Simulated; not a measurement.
# Run report: La$_{2}$Fe$_{2}$Si$_{2}$C, single-point calculation (part 1 of 3)

La$_{2}$Fe$_{2}$Si$_{2}$C (C2/m, 7 atoms in the cell), computed with DFT r2SCAN, scalar-relativistic, plane waves, PAW, spin-polarised.

The structure derives from a Materials Project entry. Figures and captions count atoms from 1; the log counts them from 0 in places.

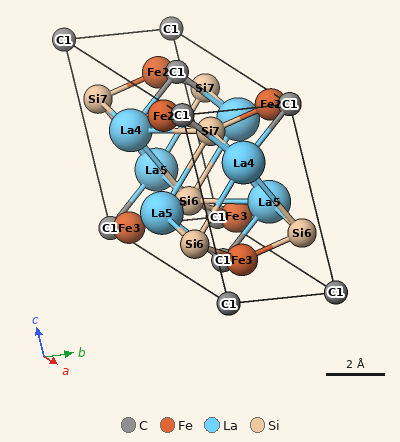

*The input geometry (ball-and-stick view of the cell 2 times as large as that of the calculation, set on its symmetry axes, seen slightly off an axis; atoms are numbered from 1 in the order of the input). An atom can appear more than once, as a periodic image.*

Key numbers:

| quantity | value |
| --- | --- |
| outcome | converged |
| space group (tolerance 0.01 Å) | C2/m (12) |
| electrons treated | 66 |
| free energy | −23034.3700 eV |
| Fermi energy | 12.669 eV |
| gap on the k-point mesh | none (metallic) |
| net moment of the cell | 0.00 μB |
| integrated absolute moment | 0.00 μB |
| pressure | −1.05 GPa |
| largest force (length of the vector) | 0.157 eV/Å |
| hardware | 8 threads of Intel Xeon (Granite Rapids), 32 GiB of memory available, shared host |
| wall time | 28 s (CPU time 3.3 min) |
| peak memory | 1.5 GiB |

The electronic state found may not be the lowest one. Warnings of the run: the state was not tested for a lower one.

Input file:
```yaml
crystal:
  lattice:
    - [5.48235168, -2.00450015, 0.0]
    - [5.48235168, 2.00450015, 0.0]
    - [-4.28878762, 0.0, 5.69701821]
  atoms:
    - { symbol: C, position: [0.0, 0.0, 0.0] }
    - { symbol: Fe, position: [0.81143634, 0.81143634, 0.92229813], spin: 2.5 }
    - { symbol: Fe, position: [0.18856366, 0.18856366, 0.07770187], spin: 2.5 }
    - { symbol: La, position: [0.44545774, 0.44545774, 0.69737625] }
    - { symbol: La, position: [0.55454226, 0.55454226, 0.30262375] }
    - { symbol: Si, position: [0.80670891, 0.80670891, 0.23795538] }
    - { symbol: Si, position: [0.19329109, 0.19329109, 0.76204462] }
basis:
  ecutwfc: 500
kpoints:
  mp_grid: { grid: [6, 6, 4] }
hamiltonian:
  xc: r2scan
scf:
  occupations: { method: gaussian, width: 0.1 }
  lower_state_search: "off"
output:
  forces: true
  stress: true
  eigenvalues: true
  populations: true
magnetization:
  spin_polarized: true
```

Launched with:
```bash
dft run input.yaml --threads 8 --pin off --max-ram 14336MiB --backend cpu --events-out ev --progress --plain --runs-dir out
```

The program's output:
```
La: projections on atomic orbitals take those of the free atom [Kr 4d10] 4f0 5s2 5p6 5d1 6s2, of charge +0.00 (hamiltonian.pseudopotentials.projection_atoms); the dataset's partial waves leave at most 1.9e-5 of an orbital's norm unspanned inside its sphere
Engine: dft, x86_64-unknown-linux-gnu
Pseudopotentials: kind: paw
Pseudopotential: C, paw, valence charge 4, recommended cutoff 500 eV (meta_gga), C.paw
Pseudopotential: Fe, paw, valence charge 16, recommended cutoff 500 eV (meta_gga), Fe.paw
Pseudopotential: La, paw, valence charge 11, recommended cutoff 500 eV (meta_gga), La.paw
Pseudopotential: Si, paw, valence charge 4, recommended cutoff 500 eV (meta_gga), Si.paw
Functional definition: r2SCAN
  parameter k0 = 0.174
  parameter k1 = 0.065
  parameter a1 = 4.9479
  exchange = r2scan_x(k0 = k0, k1 = k1, a1 = a1)
  correlation = r2scan_c
Crystal: 7 atoms, lattice volume = 125.213 Å³
Basis set: ecut = 500 eV, 3179 PW (Γ), exchange–correlation on 180×180×216 points (64 copies of the dense FFT grid, shifted against one another)
Bands: 43, of which v1, the nominal top of the filled ones, is band 33 counted from 1 (32 counted from 0)
Symmetry: 4 space group operations
Space group: C2/m (ITA 12), of the structure as read, at distance tolerance 5.0e-5 Å
Magnetic group: BNS 12.58 (UNI 65), of the structure as read, at distance tolerance 5.0e-5 Å
k-points: 47 of 144
Non-local potential: C, projectors of the file, l = 0: 2, l = 1: 2, l = 2: 1
Non-local potential: Fe, projectors of the file, l = 0: 3, l = 1: 2, l = 2: 3, l = 3: 1
Non-local potential: La, projectors of the file, l = 0: 3, l = 1: 2, l = 2: 2, l = 3: 3
Non-local potential: Si, projectors of the file, l = 0: 2, l = 1: 2, l = 2: 2
PAW form: soft (Blöchl's): semilocal exchange-correlation on the pseudo side does not see the compensation charge
PAW frozen core: C, regenerated for the run's functional (the file was generated under x = pbe(κ = 0.804, μ = 0.2195149727645171), c = pbe(β = 0.06672455060314922))
PAW frozen core: Fe, regenerated for the run's functional (the file was generated under x = pbe(κ = 0.804, μ = 0.2195149727645171), c = pbe(β = 0.06672455060314922))
PAW frozen core: La, regenerated for the run's functional (the file was generated under x = pbe(κ = 0.804, μ = 0.2195149727645171), c = pbe(β = 0.06672455060314922))
PAW frozen core: Si, regenerated for the run's functional (the file was generated under x = pbe(κ = 0.804, μ = 0.2195149727645171), c = pbe(β = 0.06672455060314922))
PAW one-centre angular grid: C, 302 points (default); XC on 239 of its mesh's 2573 points in the sphere
PAW one-centre angular grid: Fe, 590 points (default); XC on 160 Gauss nodes
PAW one-centre angular grid: La, 974 points (default); XC on 160 Gauss nodes
PAW one-centre angular grid: Si, 302 points (default); XC on 160 Gauss nodes
Initial density: superposition of atomic densities (chi_scale 0.1, normalization cell, long waves kept (reshape's long-wave potential 0.04 eV rms))
Starting moments: Σ|m| = 5 μB on 2 of 7 sites
Initial wavefunctions: pseudopotential atomic-orbital guess
Functional: x = r2scan, c = r2scan; τ floored in thin density (d = 2e-4 eV/Å³)
```
